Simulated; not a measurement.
# The (100) face of rock-salt PbS (4-atom slab): surface electronic structure

Wanted: the bands by layer, the work function or ionisation potential, and valence spectra of the (100) face of rock-salt PbS (4-atom slab). Spin–orbit coupling is left out of the bands unless a step names it.

Program: an electronic-structure code. Level of theory: DFT, PBEsol, plane-wave PAW, scalar-relativistic; PAW set soft_1. Results are calculated unless marked as measured.

### Step 1. The structure

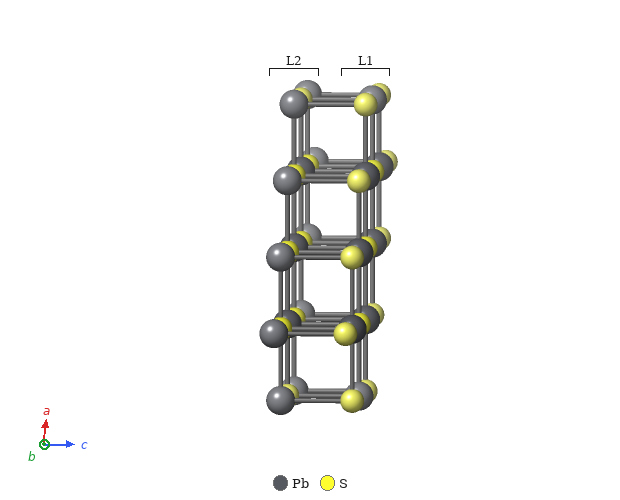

Start, viewed from the side, with the c axis across the page; lead dark grey, sulfur yellow. 2×1×1 cells are drawn. Some periodic images of atoms are drawn too.

The cell holds 4 atoms: 2 Pb and 2 S. Cell: a = 4.194 Å, b = 5.931 Å, c = 18.966 Å, α = 90.0°, β = 90.0°, γ = 135.0°. It derives from PbS. How the cell was made: stoichiometric; both faces alike; atoms in the cell: 4. Regions: L1, 2 atoms (1 S and 1 Pb); L2, 2 atoms (1 S and 1 Pb). Vacuum lies along c.

### Step 2. Relaxing the atoms

Levels and vacuum steps follow bond lengths, so the atoms are relaxed first.

File input.yaml:

```yaml
crystal:
  lattice:
    - [4.1942038726, 0.0, 0.0]
    - [-4.1942038726, 4.1942038726, 0.0]
    - [0.0, 0.0, 18.96575]
  atoms:
    - { symbol: Pb, position: [1.0, 1.0, 0.578186995] }
    - { symbol: S, position: [1.0, 0.5, 0.578186995] }
    - { symbol: Pb, position: [1.0, 0.5, 0.421813005] }
    - { symbol: S, position: [1.0, 1.0, 0.421813005] }
kpoints:
  mp_grid: { grid: [8, 8, 1] }
scf:
  occupations: { method: fermi_dirac, width: 0.02 }
  n_extra_bands: 8
hamiltonian:
  xc: pbesol
  pseudopotentials: { kind: paw, paw: { folder: soft_1 }, xc_functional: pbe }
output:
  forces: true
  write_potential: true
  volumetric_format: []
relax:
  f_tol: 0.03
  max_steps: 45
```

Command:

```sh
> dft run input.yaml --threads 4 --pin off --max-ram 11264MiB --backend cpu --events-out ev --progress --plain --runs-dir out
```

Numbers of over 12 decimals in the logs are rounded to 6 here.

The log of the run:

```text
scf.n_extra_bands = 8 over 20 filled bands (N_el = 40.0): the run solves 28 bands
Engine: dft, x86_64-unknown-linux-gnu
Pseudopotentials: kind: paw
Pseudopotential: Pb, paw, valence charge 14, recommended cutoff 420 eV (normal), soft_1/Pb.paw
Pseudopotential: S, paw, valence charge 6, recommended cutoff 420 eV (normal), soft_1/S.paw
Functional definition: PBEsol
  exchange = pbesol_x
  correlation = pbesol_c
Crystal: 4 atoms, lattice volume = 333.633 Å³
Basis set: ecut = 420 eV, 6467 PW (Γ), exchange–correlation on 60×80×256 points (8 copies of the dense FFT grid, shifted against one another)
Bands: 28, of which v1, the nominal top of the filled ones, is band 20 counted from 1 (19 counted from 0)
Symmetry: 16 space group operations
Space group: P4/nmm (ITA 129), of the structure as read, at distance tolerance 6.9e-5 Å
k-points: 15 of 64
Non-local potential: Pb, projectors of the file, l = 0: 2, l = 1: 2, l = 2: 2, l = 3: 1
Non-local potential: S, projectors of the file, l = 0: 2, l = 1: 2, l = 2: 1
PAW form: soft (Blöchl's): semilocal exchange-correlation on the pseudo side does not see the compensation charge
PAW frozen core: Pb, regenerated for the run's functional, and the local potential with it (the file was generated under x = pbe(κ = 0.804, μ = 0.219515), c = pbe(β = 0.066725))
PAW frozen core: S, regenerated for the run's functional, and the local potential with it (the file was generated under x = pbe(κ = 0.804, μ = 0.219515), c = pbe(β = 0.066725))
PAW one-centre angular grid: Pb, 590 points (default); XC on 64 Gauss nodes
PAW one-centre angular grid: S, 110 points (default); XC on 64 Gauss nodes
Initial density: superposition of atomic densities (neutral atoms: chi_scale 0, normalization atom)
Initial wavefunctions: pseudopotential atomic-orbital guess
Functional: x = pbesol(κ = 0.804, μ = 0.123457), c = pbesol(β = 0.046)
SCF iter   1: F=—  HF=-25286.862616 eV  |F-HF|=—  |Δ(HF+E_count)|=         —  Δρ=2.19e-2  dr2=4.32e0  ethr=3.10e-3  ⟨swp⟩=9.4  Hψ=2620  notcnv=0
preconditioner: auto → Resta (q_TF=auto, 1.916 Å⁻¹)  ε∞=1.8  [insulator: Δε(μ)=1.913 eV  Ē_g=14.644 eV  σ=0.020 eV  W_gap=1.00  n_scr=38 (ndim 8)  ℏωp=12.9 eV  f_vac=0.606  D(μ)=0.00/eV (n_scr^D=0)  ε∞_Penn≈1.8  vacuum switching on, ρ_ref=1.6e-2 e/Å³]
SCF iter   2: F=—  HF=-25285.679887 eV  |F-HF|=—  |Δ(HF+E_count)|=    1.18e0  Δρ=8.96e-3  dr2=2.47e-1  ethr=3.10e-3  ⟨swp⟩=3.0  Hψ=841  notcnv=0  defer=43
SCF iter   3: F=—  HF=-25285.632939 eV  |F-HF|=—  |Δ(HF+E_count)|=   4.69e-2  Δρ=3.92e-3  dr2=5.57e-2  ethr=6.16e-4  ⟨swp⟩=2.3  Hψ=690  notcnv=0  defer=43
SCF iter   4: F=—  HF=-25285.626908 eV  |F-HF|=—  |Δ(HF+E_count)|=   6.03e-3  Δρ=6.81e-4  dr2=1.54e-3  ethr=1.39e-4  ⟨swp⟩=2.7  Hψ=551  notcnv=0  defer=43
SCF iter   5: F=—  HF=-25285.627360 eV  |F-HF|=—  |Δ(HF+E_count)|=   4.51e-4  Δρ=1.27e-4  dr2=9.64e-5  ethr=3.84e-6  ⟨swp⟩=2.5  Hψ=743  notcnv=0  defer=43
SCF iter   6: F=-25285.627368 eV  HF=-25285.627379 eV  |F-HF|=1.05e-5  |Δ(HF+E_count)|=   1.91e-5  Δρ=4.53e-5  dr2=1.88e-5  ethr=5.63e-8  ⟨swp⟩=12.7  Hψ=4016  notcnv=0
SCF 1 converged in 6 iterations: F = -25285.627368 eV  dr2 = 1.88e-5
  greatest PAW one-centre occupation: 0.982 electrons in one spin orbital (limit 2), on the Pb atom at site 2 (counted from 0), in its partial waves of l = 2
relax step   1: F+E_penalty+E_count = -25285.62736807 eV  Δ(F+E_penalty+E_count) = +0.000e0 eV  max|allowed force component| = 7.308e-1 eV/Å  Δτ_max = 0.0000 Å  (6 SCF iters, dr2 threshold 2.25e-5 eV, accepted)
Initial density: handed on by an earlier stage of this run
Initial wavefunctions: those handed on with the density
iter 1 solved again at ethr=3.66e-4 eV; its pass at ethr=3.10e-3 eV (dr2=1.46e-1 eV) is discarded
SCF iter   1: F=—  HF=-25285.887930 eV  |F-HF|=—  |Δ(HF+E_count)|=         —  Δρ=5.15e-3  dr2=1.47e-1  ethr=3.66e-4  ⟨swp⟩=1.3  Hψ=2510  notcnv=0  defer=21
preconditioner: auto → Resta (q_TF=auto, 1.916 Å⁻¹)  ε∞=1.7  [insulator: Δε(μ)=1.640 eV  Ē_g=15.042 eV  σ=0.020 eV  W_gap=1.00  n_scr=38 (ndim 8)  ℏωp=12.9 eV  f_vac=0.653  D(μ)=0.00/eV (n_scr^D=0)  ε∞_Penn≈1.7  vacuum switching on, ρ_ref=1.6e-2 e/Å³]
SCF iter   2: F=—  HF=-25285.856413 eV  |F-HF|=—  |Δ(HF+E_count)|=   3.15e-2  Δρ=2.49e-3  dr2=2.08e-2  ethr=3.66e-4  ⟨swp⟩=3.1  Hψ=657  notcnv=0  defer=21
SCF iter   3: F=—  HF=-25285.855638 eV  |F-HF|=—  |Δ(HF+E_count)|=   7.75e-4  Δρ=8.18e-4  dr2=2.87e-3  ethr=5.21e-5  ⟨swp⟩=3.7  Hψ=814  notcnv=0  defer=29
SCF iter   4: F=—  HF=-25285.855605 eV  |F-HF|=—  |Δ(HF+E_count)|=   3.32e-5  Δρ=1.91e-4  dr2=1.13e-4  ethr=7.18e-6  ⟨swp⟩=2.7  Hψ=673  notcnv=0  defer=29
SCF iter   5: F=-25285.855670 eV  HF=-25285.855667 eV  |F-HF|=3.25e-6  |Δ(HF+E_count)|=   6.17e-5  Δρ=4.01e-5  dr2=4.57e-6  ethr=8.35e-8  ⟨swp⟩=10.9  Hψ=3601  notcnv=0
SCF 2 converged in 5 iterations: F = -25285.855670 eV  dr2 = 4.57e-6
  greatest PAW one-centre occupation: 0.981 electrons in one spin orbital (limit 2), on the Pb atom at site 2 (counted from 0), in its partial waves of l = 2
relax step   2: F+E_penalty+E_count = -25285.85566980 eV  Δ(F+E_penalty+E_count) = -2.283e-1 eV  max|allowed force component| = 6.190e-1 eV/Å  Δτ_max = 0.1951 Å  (5 SCF iters, dr2 threshold 3.34e-5 eV, accepted)
SCF iter   1: F=—  HF=-25285.908753 eV  |F-HF|=—  |Δ(HF+E_count)|=         —  Δρ=4.12e-3  dr2=8.42e-2  ethr=1.96e-3  ⟨swp⟩=6.3  Hψ=1665  notcnv=0
preconditioner: auto → Resta (q_TF=auto, 1.916 Å⁻¹)  ε∞=1.8  [insulator: Δε(μ)=1.817 eV  Ē_g=14.770 eV  σ=0.020 eV  W_gap=1.00  n_scr=38 (ndim 8)  ℏωp=12.9 eV  f_vac=0.637  D(μ)=0.00/eV (n_scr^D=0)  ε∞_Penn≈1.8  vacuum switching on, ρ_ref=1.6e-2 e/Å³]
SCF iter   2: F=—  HF=-25285.894052 eV  |F-HF|=—  |Δ(HF+E_count)|=   1.47e-2  Δρ=2.51e-3  dr2=1.32e-2  ethr=2.11e-4  ⟨swp⟩=4.0  Hψ=990  notcnv=0  defer=37
SCF iter   3: F=—  HF=-25285.892881 eV  |F-HF|=—  |Δ(HF+E_count)|=   1.17e-3  Δρ=1.10e-3  dr2=2.86e-3  ethr=3.31e-5  ⟨swp⟩=2.5  Hψ=616  notcnv=0  defer=37
SCF iter   4: F=—  HF=-25285.892750 eV  |F-HF|=—  |Δ(HF+E_count)|=   1.31e-4  Δρ=1.14e-4  dr2=5.13e-5  ethr=7.14e-6  ⟨swp⟩=2.0  Hψ=502  notcnv=0  defer=37
SCF iter   5: F=-25285.892753 eV  HF=-25285.892750 eV  |F-HF|=3.32e-6  |Δ(HF+E_count)|=   4.64e-7  Δρ=4.21e-5  dr2=4.12e-6  ethr=5.99e-8  ⟨swp⟩=12.4  Hψ=3883  notcnv=0
SCF 3 converged in 5 iterations: F = -25285.892753 eV  dr2 = 4.12e-6
relax step   3: F+E_penalty+E_count = -25285.89275288 eV  Δ(F+E_penalty+E_count) = -3.708e-2 eV  max|allowed force component| = 2.013e-1 eV/Å  Δτ_max = 0.1695 Å  (5 SCF iters, dr2 threshold 2.39e-5 eV, accepted)
SCF iter   1: F=—  HF=-25285.912152 eV  |F-HF|=—  |Δ(HF+E_count)|=         —  Δρ=2.02e-3  dr2=2.21e-2  ethr=4.68e-4  ⟨swp⟩=5.0  Hψ=1393  notcnv=0  defer=26
preconditioner: auto → Resta (q_TF=auto, 1.916 Å⁻¹)  ε∞=1.8  [insulator: Δε(μ)=1.743 eV  Ē_g=14.830 eV  σ=0.020 eV  W_gap=1.00  n_scr=38 (ndim 8)  ℏωp=12.9 eV  f_vac=0.646  D(μ)=0.00/eV (n_scr^D=0)  ε∞_Penn≈1.8  vacuum switching on, ρ_ref=1.6e-2 e/Å³]
SCF iter   2: F=—  HF=-25285.907772 eV  |F-HF|=—  |Δ(HF+E_count)|=   4.38e-3  Δρ=1.21e-3  dr2=3.25e-3  ethr=5.53e-5  ⟨swp⟩=4.1  Hψ=1017  notcnv=0  defer=37
SCF iter   3: F=—  HF=-25285.907302 eV  |F-HF|=—  |Δ(HF+E_count)|=   4.70e-4  Δρ=5.31e-4  dr2=6.56e-4  ethr=8.14e-6  ⟨swp⟩=3.1  Hψ=736  notcnv=0  defer=37
SCF iter   4: F=—  HF=-25285.907235 eV  |F-HF|=—  |Δ(HF+E_count)|=   6.69e-5  Δρ=6.13e-5  dr2=1.36e-5  ethr=1.64e-6  ⟨swp⟩=2.0  Hψ=495  notcnv=0  defer=37
SCF iter   5: F=-25285.907236 eV  HF=-25285.907236 eV  |F-HF|=5.86e-7  |Δ(HF+E_count)|=   2.26e-7  Δρ=2.18e-5  dr2=1.08e-6  ethr=1.07e-8  ⟨swp⟩=12.1  Hψ=3667  notcnv=0
SCF 4 converged in 5 iterations: F = -25285.907236 eV  dr2 = 1.08e-6
relax step   4: F+E_penalty+E_count = -25285.90723612 eV  Δ(F+E_penalty+E_count) = -1.448e-2 eV  max|allowed force component| = 2.487e-2 eV/Å  Δτ_max = 0.0697 Å  (5 SCF iters, dr2 threshold 4.29e-6 eV, accepted)
iter 1 solved again at ethr=2.70e-9 eV; its pass at ethr=3.10e-3 eV (dr2=1.08e-6 eV) is discarded
SCF iter   1: F=—  HF=-25285.907283 eV  |F-HF|=—  |Δ(HF+E_count)|=         —  Δρ=2.19e-5  dr2=1.08e-6  ethr=2.70e-9  ⟨swp⟩=1.0  Hψ=1200  notcnv=0  defer=37
preconditioner: auto → Resta (q_TF=auto, 1.916 Å⁻¹)  ε∞=1.8  [insulator: Δε(μ)=1.745 eV  Ē_g=14.820 eV  σ=0.020 eV  W_gap=1.00  n_scr=38 (ndim 8)  ℏωp=12.9 eV  f_vac=0.644  D(μ)=0.00/eV (n_scr^D=0)  ε∞_Penn≈1.8  vacuum switching on, ρ_ref=1.6e-2 e/Å³]
SCF iter   2: F=—  HF=-25285.907236 eV  |F-HF|=—  |Δ(HF+E_count)|=   4.70e-5  Δρ=1.10e-5  dr2=2.49e-7  ethr=2.70e-9  ⟨swp⟩=2.0  Hψ=470  notcnv=0  defer=37
SCF iter   3: F=-25285.907236 eV  HF=-25285.907236 eV  |F-HF|=1.19e-8  |Δ(HF+E_count)|=   3.08e-7  Δρ=3.68e-6  dr2=5.55e-8  ethr=2.50e-10  ⟨swp⟩=10.7  Hψ=2799  notcnv=0
SCF 5 converged in 3 iterations: F = -25285.907236 eV  dr2 = 5.55e-8
relax step   5: F+E_penalty+E_count = -25285.90723638 eV  Δ(F+E_penalty+E_count) = -2.578e-7 eV  max|allowed force component| = 2.471e-2 eV/Å  Δτ_max = 0.0000 Å  (3 SCF iters, accepted)
NSCF: frozen V_eff on 15 k-points
the band table was solved once a step of the walk had ended and its energy, with any forces and stress, was formed, with the checks that follow a solve (2786 applications of the Hamiltonian). They found nothing against the state; the energy, forces and stress were not computed again (output.eigenvalues in the input reference)
SCF converged after 3 iterations
Free energy (F): -25285.907236 eV
Harris-Foulkes:  -25285.907236 eV  (|F-HF|=1.19e-8)
Internal energy: -25285.907236 eV  (E = F + TS)
E sigma→0 (E₀):  -25285.907236 eV
Fermi energy:    0.166324 eV
--- Per-component energies (eV) ---
  E_band       = -448.733674
  E_kinetic    = 794.240466
  E_local      = -16495.133114  (includes V_loc(G=0)·N_el)
  E_nonlocal   = 684.104767
  E_hartree    = 7781.698137
  E_xc         = -584.618240
  E_vxc        = -441.193687  (∫ρ·V_xc dr)
  E_paw        = -21666.757583  (= ΣΔE_a)
  E_vpaw       = -554.160549  (= ΣTr[D̂ρ^β])
  E_aug_tail   = -0.000017  (compensation charges beyond the density's cutoff)
  E_ewald      = 4200.310108
  E_core_change = 0.248239  (= ΣΔE_core)
  E_smearing   = -0.000000  (= −TS)
  E_closure    = 0.000000  (closes the sum)
  Σ components = -25285.907236   (vs F -25285.907236, Δ=0.00e0)
--- Forces (eV/Å), atoms counted from 1 ---
  atom   1  Pb     0.00000000     0.00000000     0.02470585
  atom   2  S      0.00000000     0.00000000     0.01520738
  atom   3  Pb     0.00000000     0.00000000    -0.02470585
  atom   4  S      0.00000000     0.00000000    -0.01520738
  max |Σ_I F_I| component: 0.00e0 eV/Å
--- Band table (eV; the first three rows and the last of 15) ---
  k-point 0: bands = [... 16 lower, -3.3841, -2.2484, -2.2484, -1.0586, 1.3122, 3.3172, 3.9534, 4.2469, ... 4 higher]
  k-point 1: bands = [... 16 lower, -3.1877, -2.1507, -1.9610, -1.1087, 1.3703, 3.3332, 3.6136, 3.9525, ... 4 higher]
  k-point 2: bands = [... 16 lower, -2.7267, -1.9086, -1.3183, -1.2845, 1.5887, 2.1006, 3.0093, 3.2457, ... 4 higher]
  k-point 14: bands = [... 16 lower, -3.6584, -3.6584, -2.2416, -2.2416, 3.4379, 3.4379, 4.4894, 4.4894, ... 4 higher]
--- Relaxed structure (5 steps of the walk, 5 accepted, 0 SCFs on fresh bases) ---
  F+E_penalty+E_count = -25285.90723638 eV   max|allowed force component| = 2.471e-2 eV/Å
  atoms:
    - { symbol: Pb, position: [1.0, 1.0, 0.573159] }
    - { symbol: S, position: [1.0, 0.5, 0.566831] }
    - { symbol: Pb, position: [1.0, 0.5, 0.426841] }
    - { symbol: S, position: [1.0, 1.0, 0.433169] }
```

Wall time 8 s (4 threads of AMD EPYC 7B13 (Zen 3), shared host); peak memory 0.73 GiB.

Step by step:

```
step  energy less that of the first step (eV)  largest force component (eV/Å)
   1                                   0.0000                          0.7308
   2                                  -0.2283                          0.6190
   3                                  -0.2654                          0.2013
   4                                  -0.2799                          0.0249
   5                                  -0.2799                          0.0247
```

The run keeps the 16 symmetry operations that it works with, so distortions that break them were not tested.

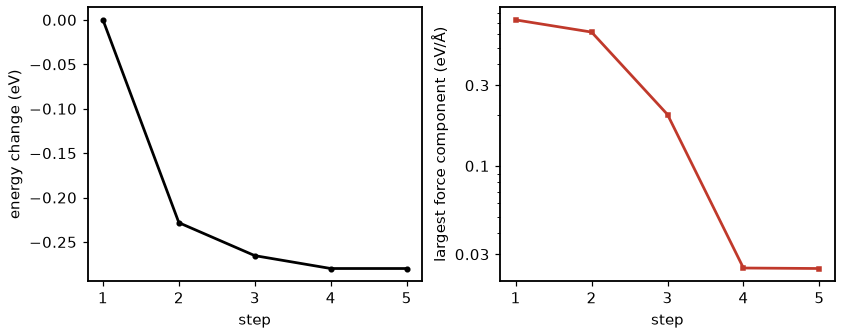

Energy and largest force along the relaxation.

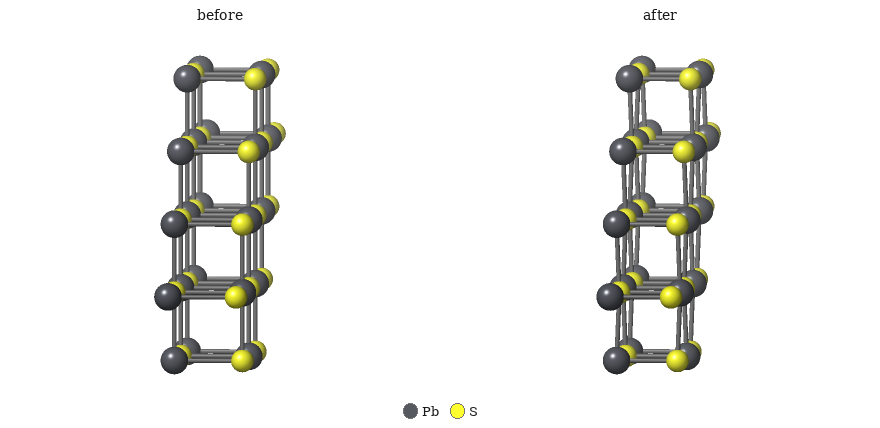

The structure before and after the relaxation, drawn at the same scale.

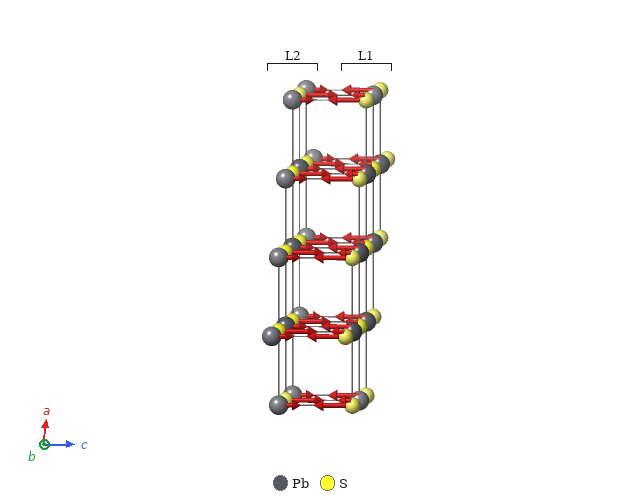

Displacements in the relaxation, exaggerated; the longest in the cell stands for 0.22 Å. 2×1×1 cells are drawn. Some periodic images of atoms are drawn too.

The atoms that moved most (Å):

```
atom     dx     dy      dz  length
  S4  0.000  0.000   0.215   0.215
  S2  0.000  0.000  -0.215   0.215
 Pb1  0.000  0.000  -0.095   0.095
 Pb3  0.000  0.000   0.095   0.095
```

The relaxed structure:

```cif
data_structure
_symmetry_space_group_name_H-M 'P 1'
_symmetry_Int_Tables_number 1
_cell_length_a 4.1942
_cell_length_b 5.9315
_cell_length_c 18.9657
_cell_angle_alpha 90.000
_cell_angle_beta 90.000
_cell_angle_gamma 135.000
_cell_volume 333.63
loop_
_atom_site_label
_atom_site_type_symbol
_atom_site_fract_x
_atom_site_fract_y
_atom_site_fract_z
_atom_site_occupancy
Pb1 Pb 0.00000 0.00000 0.57316 1
S2 S 0.00000 0.50000 0.56683 1
Pb3 Pb 0.00000 0.50000 0.42684 1
S4 S 0.00000 0.00000 0.43317 1
```

This step gave:

- free energy: -25285.9072 eV
- Fermi energy: 0.1663 eV
- symmetry operations: 16
- gap on the k-mesh: 1.745 eV
- ionisation potential, upper face: 4.551 eV
- upper vacuum level less the lowest empty level (Kohn–Sham affinity): 2.806 eV
- ionisation potential, lower face: 4.551 eV

The relaxation ends 70 meV an atom lower, with a largest force component of 0.025 eV/Å.

### Step 3. Bands by layer

This is the main run. States are solved along the surface zone's path and weighed by where they lie along the normal, since photoemission sees the top layers.

File input.yaml:

```yaml
crystal:
  lattice:
    - [4.1942038726, 0.0, 0.0]
    - [-4.1942038726, 4.1942038726, 0.0]
    - [0.0, 0.0, 18.96575]
  atoms:
    - { symbol: Pb, position: [1.0, 1.0, 0.5731593058] }
    - { symbol: S, position: [1.0, 0.5, 0.5668308098] }
    - { symbol: Pb, position: [1.0, 0.5, 0.4268406942] }
    - { symbol: S, position: [1.0, 1.0, 0.4331691902] }
kpoints:
  mp_grid: { grid: [10, 10, 1] }
scf:
  occupations: { method: fermi_dirac, width: 0.02 }
  n_extra_bands: 8
hamiltonian:
  xc: pbesol
  pseudopotentials: { kind: paw, paw: { folder: soft_1 }, xc_functional: pbe }
output:
  forces: true
  write_potential: true
  volumetric_format: []
  dos:
    projected: true
    de: 0.05
    e_range: [-30, 12]
    method: { smearing: { sigma: 0.12, scheme: gaussian } }
  eigenstates:
    kpoints:
      - [0.5, 0.0, 0.0]
      - [0.45833333, 0.0, 0.0]
      - [0.41666667, 0.0, 0.0]
      - [0.375, 0.0, 0.0]
      - [0.33333333, 0.0, 0.0]
      - [0.29166667, 0.0, 0.0]
      # [... 29 more points ...]
      - [0.05555556, 0.05555556, 0.0]
      - [0.02777778, 0.02777778, 0.0]
    e_range: [-8.0, 6.0]
    unfold:
      supercell_matrix: [[1, 0, 0], [0, 1, 0], [0, 0, 1]]
      layers:
        axis: 3
        edges: [0.220928, 0.460707, 0.533766, 0.533866, 0.784065]
```

The log of the run:

```text
[...]
Crystal: 4 atoms, lattice volume = 333.633 Å³
Basis set: ecut = 420 eV, 6467 PW (Γ), exchange–correlation on 60×80×256 points (8 copies of the dense FFT grid, shifted against one another)
Bands: 28, of which v1, the nominal top of the filled ones, is band 20 counted from 1 (19 counted from 0)
Symmetry: 16 space group operations
[...]
k-points: 21 of 100
[...]
SCF iter   1: F=—  HF=-25286.970358 eV  |F-HF|=—  |Δ(HF+E_count)|=         —  Δρ=2.10e-2  dr2=3.72e0  ethr=3.10e-3  ⟨swp⟩=10.5  Hψ=3836  notcnv=0
[...]
SCF iter   8: F=-25285.906832 eV  HF=-25285.906832 eV  |F-HF|=5.57e-9  |Δ(HF+E_count)|=   3.94e-7  Δρ=1.53e-6  dr2=1.17e-8  ethr=2.50e-10  ⟨swp⟩=19.6  Hψ=5321  notcnv=0
SCF 1 converged in 8 iterations: F = -25285.906832 eV  dr2 = 1.17e-8
[...]
NSCF: frozen V_eff on 37 k-points
SCF converged after 8 iterations
Free energy (F): -25285.906832 eV
[...]
Internal energy: -25285.906832 eV  (E = F + TS)
E sigma→0 (E₀):  -25285.906832 eV
Fermi energy:    0.141499 eV
[...]
--- Forces (eV/Å), atoms counted from 1 ---
  atom   1  Pb     0.00000000     0.00000000     0.02474676
  atom   2  S      0.00000000     0.00000000     0.01328014
  atom   3  Pb     0.00000000     0.00000000    -0.02474676
  atom   4  S      0.00000000     0.00000000    -0.01328014
  max |Σ_I F_I| component: 0.00e0 eV/Å
--- Band table (eV; the first three rows and the last of 21) ---
  k-point 0: bands = [... 16 lower, -3.3843, -2.2486, -2.2486, -1.0588, 1.3120, 3.3171, 3.9533, 4.2460, ... 4 higher]
  k-point 1: bands = [... 16 lower, -3.2554, -2.1852, -2.0587, -1.0899, 1.3482, 3.3585, 3.8204, 3.9783, ... 4 higher]
  k-point 2: bands = [... 16 lower, -2.9275, -2.0147, -1.5957, -1.1996, 1.4771, 2.6390, 3.4282, 3.6007, ... 4 higher]
  k-point 20: bands = [... 16 lower, -3.6586, -3.6586, -2.2418, -2.2418, 3.4378, 3.4378, 4.4893, 4.4893, ... 4 higher]
```

Run time: 5.5 s. Hardware: 4 threads; peak memory 0.79 GiB.

This step gave:

- free energy: -25285.9068 eV
- Fermi energy: 0.1415 eV
- gap on the k-mesh: 1.592 eV
- zero of energy: valence-band maximum
- share of occupied states in no projected shell: 0.0035 of the occupied states in the window
- ionisation potential, upper face: 4.499 eV
- upper vacuum level less the lowest empty level (Kohn–Sham affinity): 2.939 eV
- ionisation potential, lower face: 4.499 eV
- gap on the path: 1.56 eV

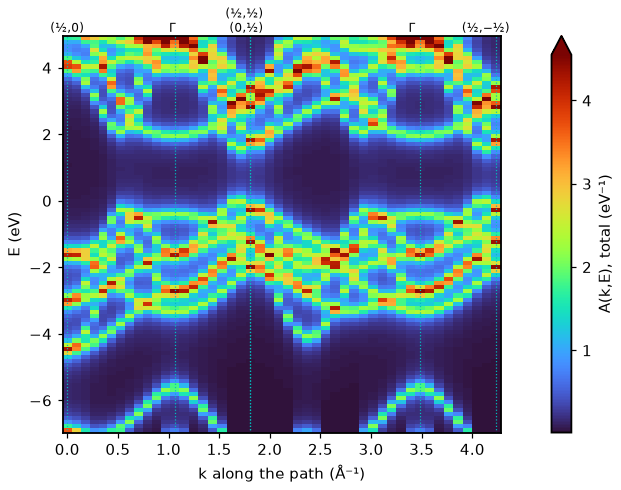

A(k,E), total over k along the path and E. Zero: valence-band maximum.

(Continued in part 2 of 2.)

[Logs are printed without paths, hosts, clocks, repeated set-up lines and the standing remarks that a program may print on its own settings, such as how far it seeks lower states.]

[Hosts, paths, dates, database ids (printed as entryN), source tags and the programs' standing remarks are cut or masked in the printed files.]

[Maps of the electrostatic potential energy from the program leave out the sawtooth potential of an applied field or a dipole correction, so their vacuum need not be flat; work functions include it.]
